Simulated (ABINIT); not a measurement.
**A GW run on Cs2SnI6 (Fm-3m) in ABINIT, with inputs changed**

A base run on Cs2SnI6 (Fm-3m), then changed inputs.

Calculated with ABINIT 10.8.3; PBE and many-body steps on it, plane waves.

## 1. Set-up

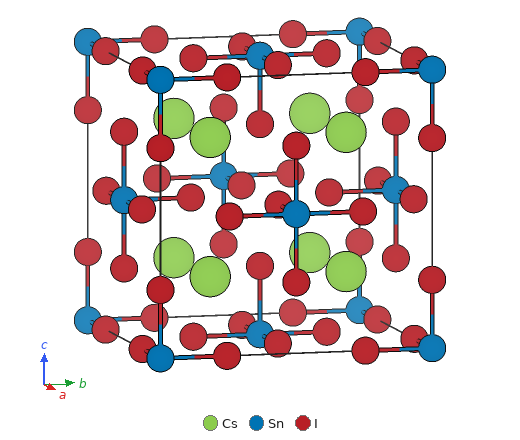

The cell as given, slightly off an axis (caesium green, tin blue, iodine red). This picture shows the conventional cell, with its axes. Some periodic images of atoms are drawn too.

The cell and positions come from the Crystallography Open Database and are kept as given unless a step says otherwise. Spin-orbit coupling is left out unless a step names it.

## 2. Screening, 2×2×2 mesh, 279 bands, screening to 87.1 eV

This step: ABINIT 10.8.3; RPA screening on PBE, plane waves, norm-conserving pseudopotentials.

The RPA dielectric matrix is built and inverted for each q.

The input, run.abi:

```
acell 3*1.0 Angstrom
rprim 
  -0.000000000000 5.813800000000 5.813800000000
  5.813800000000 -0.000000000000 5.813800000000
  5.813800000000 5.813800000000 -0.000000000000
ntypat 3
znucl 55 50 53
natom 9
typat 1 1 2 3 3 3 3 3 3
xred 
  0.250000000000 0.250000000000 0.250000000000
  0.750000000000 0.750000000000 0.750000000000
  0.000000000000 0.000000000000 0.000000000000
  0.754640000000 0.245360000000 0.245360000000
  0.245360000000 0.754640000000 0.245360000000
  0.245360000000 0.754640000000 0.754640000000
  0.754640000000 0.245360000000 0.754640000000
  0.245360000000 0.245360000000 0.754640000000
  0.754640000000 0.754640000000 0.245360000000
pp_dirpath "pseudos"
pseudos "Cs.upf, Sn.upf, I.upf"
ecut 38
ngkpt 2 2 2
nshiftk 1
shiftk 0 0 0
kptopt 1
chksymbreak 0
istwfk *1
occopt 1
irdwfk 1
optdriver 3
nband 279
ecuteps 3.2
inclvkb 2
awtr 1
symchi 1
indata_prefix "in"
outdata_prefix "out"
tmpdata_prefix "tmp"
```

Started as:

```
> OMP_NUM_THREADS=1 mpirun -n 16 abinit run.abi > log
```

The log of the run:

```text
.Version 10.8.3 of ABINIT. v10.8.2 released Aug 2026.

 Symmetries : space group Fm -3 m (#225); Bravais cF (face-center cubic)
[... echo of the input left out ...]
== DATASET  1 ==================================================================
-   mpi_nproc: 16, omp_nthreads: 1 (-1 if OMP is not activated)

--- !DatasetInfo
iteration_state: {dtset: 1, }
dimensions: {natom: 9, nkpt: 3, mband: 279, nsppol: 1, nspinor: 1, nspden: 1, mpw: 29698, }
cutoff_energies: {ecut:  38.0, pawecutdg:  -1.0, }
electrons: {nelect:   1.90000000E+02, charge:   0.00000000E+00, occopt:   1.00000000E+00, tsmear:   1.00000000E-02, }

 SCREENING: Calculation of the susceptibility and dielectric matrices

 Based on a program developped by R.W. Godby, V. Olevano, G. Onida, and L. Reining.
 Incorporated in ABINIT by V. Olevano, G.-M. Rignanese, and M. Torrent.
.Using double precision arithmetic ; gwpc =  8

[... cell and pseudopotentials left out ...]
--------------------------------------------------------------------------------

 ==== K-mesh for the wavefunctions ====
 Number of points in the irreducible wedge :     3
[... list of points left out ...]
 Together with 48 symmetry operations and time-reversal symmetry
 yields     8 points in the full Brillouin Zone.

 ==== Q-mesh for the screening function ====
 Number of points in the irreducible wedge :     3
[... list of points left out ...]
 Together with 48 symmetry operations and time-reversal symmetry
 yields     8 points in the full Brillouin Zone.

 setmesh: FFT mesh size selected  =    60x   60x   60
          total number of points  =       216000

 vcoul_init : cutoff-mode = AUXILIARY_FUNCTION
 q-points for optical limit:   1
     1)      0.000010    0.000020    0.000030

- screening: taking advantage of time-reversal symmetry
- Maximum band index for partially occupied states nbvw = 95
- Remaining bands to be divided among processors   nbcw = 184
- Number of bands treated by each node ~11

 Number of electrons calculated from density =  190.0000; Expected =  190.0000
 average of density, n =  0.071639
 r_s =    1.4937
 omega_plasma =   25.8184 [eV]

 calculating chi0 at frequencies [eV] :
  1    0.000000E+00    0.000000E+00
  2    0.000000E+00    2.581838E+01

--------------------------------------------------------------------------------
  q-point number  1        q = ( 0.000000, 0.000000, 0.000000) [r.l.u.]
--------------------------------------------------------------------------------
[... chi0 elements left out ...]
 For q-point:  0.000010 0.000020 0.000030
  dielectric constant =  11.0066
  dielectric constant without local fields =  13.0553

  Average fulfillment of the sum rule on Im[epsilon] for q-point    1 :     39.98  [%]
[... wings left out ...]
  q-point number  2        q = ( 0.500000, 0.000000, 0.000000) [r.l.u.]
--------------------------------------------------------------------------------
[... chi0 elements left out ...]
  Average fulfillment of the sum rule on Im[epsilon] for q-point    2 :     43.44  [%]

 [... 1 further q-points ...]
```

Wall time 8.8 min (16 MPI ranks of Arm Neoverse N1, shared host); peak memory 31 GiB; 2.4 h of CPU time.

Numbers from this step:

| Property | Result |
| --- | --- |
| ε∞ with local fields, on this mesh, along the program's q direction | 11.01 |
| the same without local fields | 13.06 |
| plasma frequency | 25.82 eV |
| plane waves in the screening matrix | 725 |

Local fields lower ε∞ by 16 %. On a Γ-centred mesh this coarse the value itself is usually too large, while a short band sum pulls it down.

## 3. Base

The self-energy is evaluated for the states that the input lists, and the levels follow from it, in one-shot runs by the linearised quasiparticle equation.

This step: G0W0 on PBE, plane waves, norm-conserving pseudopotentials.

Changes to run.abi since step 2:

```diff
@@ -30,8 +30,15 @@
 irdwfk 1
-optdriver 3
+optdriver 4
 nband 279
+gwcalctyp 0
+ecutsigx 38
+symsigma 1
+nkptgw 1
+kptgw 
+  0.0000000000 0.0000000000 0.0000000000
+bdgw 
+  93 99
 ecuteps 3.2
-inclvkb 2
-awtr 1
-symchi 1
+irdscr 1
+ppmodel 1
 indata_prefix "in"
```

The log of the run:

```text
.Version 10.8.3 of ABINIT. v10.8.2 released Aug 2026.

 Symmetries : space group Fm -3 m (#225); Bravais cF (face-center cubic)
[... echo of the input left out ...]
== DATASET  1 ==================================================================
-   mpi_nproc: 16, omp_nthreads: 1 (-1 if OMP is not activated)

--- !DatasetInfo
iteration_state: {dtset: 1, }
dimensions: {natom: 9, nkpt: 3, mband: 279, nsppol: 1, nspinor: 1, nspden: 1, mpw: 29698, }
cutoff_energies: {ecut:  38.0, pawecutdg:  -1.0, }
electrons: {nelect:   1.90000000E+02, charge:   0.00000000E+00, occopt:   1.00000000E+00, tsmear:   1.00000000E-02, }

 SIGMA: Calculation of the GW corrections

 Based on a program developped by R.W. Godby, V. Olevano, G. Onida, and L. Reining.
 Incorporated in ABINIT by V. Olevano, G.-M. Rignanese, and M. Torrent.
.Using double precision arithmetic ; gwpc =  8

[... cell and pseudopotentials left out ...]
--------------------------------------------------------------------------------

 ==== K-mesh for the wavefunctions ====
 Number of points in the irreducible wedge :     3
[... list of points left out ...]
 Together with 48 symmetry operations and time-reversal symmetry
 yields     8 points in the full Brillouin Zone.

 ==== Q-mesh for screening function ====
 Number of points in the irreducible wedge :     3
[... list of points left out ...]
 Together with 48 symmetry operations and time-reversal symmetry
 yields     8 points in the full Brillouin Zone.

 vcoul_init : cutoff-mode = AUXILIARY_FUNCTION
 q-points for optical limit:   1
     1)      0.000010    0.000020    0.000030
 setmesh: FFT mesh size selected  =    90x   90x   90
          total number of points  =       729000

 Number of electrons calculated from density =  190.0000; Expected =  190.0000
 average of density, n =  0.071639
 r_s =    1.4937
 omega_plasma =   25.8184 [eV]

 === KS Band Gaps ===
  >>>> For spin  1
   Minimum direct gap =   0.1689 [eV], located at k-point      :   0.0000  0.0000  0.0000
   Fundamental gap    =   0.1689 [eV], Top of valence bands at :   0.0000  0.0000  0.0000
                                       Bottom of conduction at :   0.0000  0.0000  0.0000
 SIGMA fundamental parameters:
 PLASMON POLE MODEL  1
 number of plane-waves for SigmaX                29627
 number of plane-waves for SigmaC and W            725
 number of plane-waves for wavefunctions         29627
 number of bands                                   279
 number of independent spin polarizations            1
 number of spinorial components                      1
 number of k-points in IBZ                           3
 number of q-points in IBZ                           3
 number of symmetry operations                      48
 number of k-points in BZ                            8
 number of q-points in BZ                            8
 number of frequencies for dSigma/dE                 9
 frequency step for dSigma/dE [eV]                0.25
 number of omega for Sigma on real axis              0
 max omega for Sigma on real axis  [eV]           0.00
 zcut for avoiding poles [eV]                     0.10

 EPSILON^-1 parameters (SCR file):
 dimension of the eps^-1 matrix on file            725
 dimension of the eps^-1 matrix used               725
 number of plane-waves for wavefunctions         29627
 number of bands                                   279
 number of q-points in IBZ                           3
 number of frequencies                               2
 number of real frequencies                          1
 number of imag frequencies                          1

 matrix elements of self-energy operator (all in [eV])

 Perturbative Calculation

--- !SelfEnergy_ee
iteration_state: {dtset: 1, }
kpoint     : [   0.000,    0.000,    0.000, ]
spin       : 1
KS_gap     :    0.169
QP_gap     :    1.332
Delta_QP_KS:    1.164
data: !SigmaeeData |
     Band     E0 <VxcDFT>   SigX SigC(E0)      Z dSigC/dE  Sig(E)    E-E0       E
       93   3.220 -13.778 -16.379   2.359   0.799  -0.251 -13.971  -0.193   3.027
       94   3.220 -13.778 -16.379   2.359   0.799  -0.251 -13.971  -0.193   3.027
       95   3.220 -13.778 -16.379   2.359   0.799  -0.251 -13.971  -0.193   3.027
       96   3.389 -12.233  -9.287  -1.743   0.807  -0.240 -11.262   0.970   4.359
       97   7.282 -10.998  -6.796  -2.921   0.818  -0.223  -9.950   1.048   8.330
       98   7.282 -10.998  -6.796  -2.921   0.818  -0.223  -9.950   1.048   8.330
       99   7.282 -10.998  -6.796  -2.921   0.818  -0.223  -9.950   1.048   8.330

== END DATASET(S) ==============================================================
================================================================================

 -outvars: echo values of variables after computation  --------
           etotal      0.0000000000E+00
            nband         279
             nkpt           3
          spgroup         225
 [... the other variables as echoed above ...]

 Calculation completed.
```

Wall time 36 s (16 MPI ranks); peak memory 15 GiB.

This step gave:

```yaml
g0w0_gap_on_the_points_computed: 1.332 eV
starting_gap_on_the_mesh: 0.1687 eV
k_of_the_valence_top: 0, 0, 0
k_of_the_conduction_bottom: 0, 0, 0
z_at_the_valence_top: 0.799
z_at_the_conduction_bottom: 0.807
least_direct_g0w0_gap_on_the_computed_points: 1.332 eV
```

The gap on the mesh goes from 0.17 eV to 1.33 eV, a correction of +1.16 eV.

## 4. Smaller part of the screening matrix

Changes to run.abi since step 3:

```diff
@@ -40,3 +40,3 @@
   93 99
-ecuteps 3.2
+ecuteps 0.8
 irdscr 1
```

The log of the run:

```text
.Version 10.8.3 of ABINIT. v10.8.2 released Aug 2026.

 Symmetries : space group Fm -3 m (#225); Bravais cF (face-center cubic)
[... echo of the input left out ...]
== DATASET  1 ==================================================================
-   mpi_nproc: 16, omp_nthreads: 1 (-1 if OMP is not activated)

--- !DatasetInfo
iteration_state: {dtset: 1, }
dimensions: {natom: 9, nkpt: 3, mband: 279, nsppol: 1, nspinor: 1, nspden: 1, mpw: 29698, }
cutoff_energies: {ecut:  38.0, pawecutdg:  -1.0, }
electrons: {nelect:   1.90000000E+02, charge:   0.00000000E+00, occopt:   1.00000000E+00, tsmear:   1.00000000E-02, }

 SIGMA: Calculation of the GW corrections

 Based on a program developped by R.W. Godby, V. Olevano, G. Onida, and L. Reining.
 Incorporated in ABINIT by V. Olevano, G.-M. Rignanese, and M. Torrent.
.Using double precision arithmetic ; gwpc =  8

[... cell and pseudopotentials left out ...]
--------------------------------------------------------------------------------

 ==== K-mesh for the wavefunctions ====
 Number of points in the irreducible wedge :     3
[... list of points left out ...]
 Together with 48 symmetry operations and time-reversal symmetry
 yields     8 points in the full Brillouin Zone.

 ==== Q-mesh for screening function ====
 Number of points in the irreducible wedge :     3
[... list of points left out ...]
 Together with 48 symmetry operations and time-reversal symmetry
 yields     8 points in the full Brillouin Zone.

 vcoul_init : cutoff-mode = AUXILIARY_FUNCTION
 q-points for optical limit:   1
     1)      0.000010    0.000020    0.000030
 setmesh: FFT mesh size selected  =    90x   90x   90
          total number of points  =       729000

 Number of electrons calculated from density =  190.0000; Expected =  190.0000
[...]
number of q-points in BZ                            8
 number of frequencies for dSigma/dE                 9
 frequency step for dSigma/dE [eV]                0.25
 number of omega for Sigma on real axis              0
 max omega for Sigma on real axis  [eV]           0.00
 zcut for avoiding poles [eV]                     0.10

 EPSILON^-1 parameters (SCR file):
 dimension of the eps^-1 matrix on file            725
 dimension of the eps^-1 matrix used                89
 number of plane-waves for wavefunctions         29627
 number of bands                                   279
 number of q-points in IBZ                           3
 number of frequencies                               2
 number of real frequencies                          1
 number of imag frequencies                          1

 matrix elements of self-energy operator (all in [eV])

 Perturbative Calculation

--- !SelfEnergy_ee
iteration_state: {dtset: 1, }
kpoint     : [   0.000,    0.000,    0.000, ]
spin       : 1
KS_gap     :    0.169
QP_gap     :    1.203
Delta_QP_KS:    1.034
data: !SigmaeeData |
     Band     E0 <VxcDFT>   SigX SigC(E0)      Z dSigC/dE  Sig(E)    E-E0       E
       93   3.220 -13.778 -16.379   2.465   0.817  -0.224 -13.889  -0.111   3.109
       94   3.220 -13.778 -16.379   2.465   0.817  -0.224 -13.889  -0.111   3.109
       95   3.220 -13.778 -16.379   2.465   0.817  -0.224 -13.889  -0.111   3.109
       96   3.389 -12.233  -9.287  -1.824   0.822  -0.216 -11.310   0.923   4.312
       97   7.282 -10.998  -6.796  -2.900   0.827  -0.209  -9.921   1.078   8.359
       98   7.282 -10.998  -6.796  -2.900   0.827  -0.209  -9.921   1.078   8.359
       99   7.282 -10.998  -6.796  -2.900   0.827  -0.209  -9.921   1.078   8.359

== END DATASET(S) ==============================================================
================================================================================

 -outvars: echo values of variables after computation  --------
           etotal      0.0000000000E+00
            nband         279
             nkpt           3
          spgroup         225
 [... the other variables as echoed above ...]

 Calculation completed.
```

Elapsed: 19 s, on 16 MPI ranks; peak memory 13 GiB; 5 min of CPU time.

This step gave:

| Property | Result |
| --- | --- |
| G0W0 gap on the points computed | 1.203 eV |
| starting gap on the mesh | 0.1687 eV |
| k of the valence top | 0, 0, 0 |
| k of the conduction bottom | 0, 0, 0 |
| Z at the valence top | 0.817 |
| Z at the conduction bottom | 0.822 |
| least direct G0W0 gap on the computed points | 1.203 eV |

## 5. Exchange cutoff

Changes to run.abi since step 4:

```diff
@@ -33,3 +33,3 @@
 gwcalctyp 0
-ecutsigx 38
+ecutsigx 5.7
 symsigma 1
@@ -40,3 +40,3 @@
   93 99
-ecuteps 0.8
+ecuteps 3.2
 irdscr 1
```

The log of the run:

```text
.Version 10.8.3 of ABINIT. v10.8.2 released Aug 2026.

 Symmetries : space group Fm -3 m (#225); Bravais cF (face-center cubic)
[... echo of the input left out ...]
== DATASET  1 ==================================================================
-   mpi_nproc: 16, omp_nthreads: 1 (-1 if OMP is not activated)

--- !DatasetInfo
iteration_state: {dtset: 1, }
dimensions: {natom: 9, nkpt: 3, mband: 279, nsppol: 1, nspinor: 1, nspden: 1, mpw: 29698, }
cutoff_energies: {ecut:  38.0, pawecutdg:  -1.0, }
electrons: {nelect:   1.90000000E+02, charge:   0.00000000E+00, occopt:   1.00000000E+00, tsmear:   1.00000000E-02, }

 SIGMA: Calculation of the GW corrections

 Based on a program developped by R.W. Godby, V. Olevano, G. Onida, and L. Reining.
 Incorporated in ABINIT by V. Olevano, G.-M. Rignanese, and M. Torrent.
.Using double precision arithmetic ; gwpc =  8

[... cell and pseudopotentials left out ...]
--------------------------------------------------------------------------------

 ==== K-mesh for the wavefunctions ====
 Number of points in the irreducible wedge :     3
[... list of points left out ...]
 Together with 48 symmetry operations and time-reversal symmetry
 yields     8 points in the full Brillouin Zone.

 ==== Q-mesh for screening function ====
 Number of points in the irreducible wedge :     3
[... list of points left out ...]
 Together with 48 symmetry operations and time-reversal symmetry
 yields     8 points in the full Brillouin Zone.

 vcoul_init : cutoff-mode = AUXILIARY_FUNCTION
 q-points for optical limit:   1
     1)      0.000010    0.000020    0.000030
 setmesh: FFT mesh size selected  =    60x   60x   60
          total number of points  =       216000

 Number of electrons calculated from density =  190.0000; Expected =  190.0000
[...]
number of q-points in BZ                            8
 number of frequencies for dSigma/dE                 9
 frequency step for dSigma/dE [eV]                0.25
 number of omega for Sigma on real axis              0
 max omega for Sigma on real axis  [eV]           0.00
 zcut for avoiding poles [eV]                     0.10

 EPSILON^-1 parameters (SCR file):
 dimension of the eps^-1 matrix on file            725
 dimension of the eps^-1 matrix used               725
 number of plane-waves for wavefunctions         29627
 number of bands                                   279
 number of q-points in IBZ                           3
 number of frequencies                               2
 number of real frequencies                          1
 number of imag frequencies                          1

 matrix elements of self-energy operator (all in [eV])

 Perturbative Calculation

--- !SelfEnergy_ee
iteration_state: {dtset: 1, }
kpoint     : [   0.000,    0.000,    0.000, ]
spin       : 1
KS_gap     :    0.169
QP_gap     :    1.280
Delta_QP_KS:    1.111
data: !SigmaeeData |
     Band     E0 <VxcDFT>   SigX SigC(E0)      Z dSigC/dE  Sig(E)    E-E0       E
       93   3.220 -13.778 -15.214   2.359   0.799  -0.251 -13.040   0.737   3.957
       94   3.220 -13.778 -15.214   2.359   0.799  -0.251 -13.040   0.737   3.957
       95   3.220 -13.778 -15.214   2.359   0.799  -0.251 -13.040   0.737   3.957
       96   3.389 -12.233  -8.198  -1.743   0.807  -0.240 -10.384   1.849   5.238
       97   7.282 -10.998  -5.953  -2.921   0.818  -0.223  -9.261   1.737   9.019
       98   7.282 -10.998  -5.953  -2.921   0.818  -0.223  -9.261   1.737   9.019
       99   7.282 -10.998  -5.953  -2.921   0.818  -0.223  -9.261   1.737   9.019

== END DATASET(S) ==============================================================
================================================================================

 -outvars: echo values of variables after computation  --------
           etotal      0.0000000000E+00
            nband         279
             nkpt           3
          spgroup         225
 [... the other variables as echoed above ...]

 Calculation completed.
```

Run time: 31 s. Hardware: 16 MPI ranks; peak memory 9.1 GiB.

This step gave:

| Property | Result |
| --- | --- |
| G0W0 gap on the points computed | 1.281 eV |
| starting gap on the mesh | 0.1687 eV |
| k of the valence top | 0, 0, 0 |
| k of the conduction bottom | 0, 0, 0 |
| Z at the valence top | 0.799 |
| Z at the conduction bottom | 0.807 |
| least direct G0W0 gap on the computed points | 1.281 eV |

(Continued in part 2 of 2.)

[Paths, hosts, dates, memory and timing lines, banners, echoed tables and standing remarks are left out of the program output.]

[Logs are printed without paths, hosts, clocks, repeated set-up lines and the standing remarks that a program may print on its own settings, such as how far it seeks lower states.]

[Runs of the session that timed out or met a known fault of the program may be left out.]

[Hosts, paths, dates, database ids (printed as entryN), source tags and the programs' standing remarks are cut or masked in the printed files.]

[G0W0 gaps are taken among the corrected bands and points alone; a level outside them can change the order at an edge.]

[Where the unnamed code stands beside ABINIT at settings called matched, ABINIT's density can come from a denser mesh and the files from another edition; pairs whose starting gaps differed by over 0.03 eV were left out, so agreement reads better than it is.]
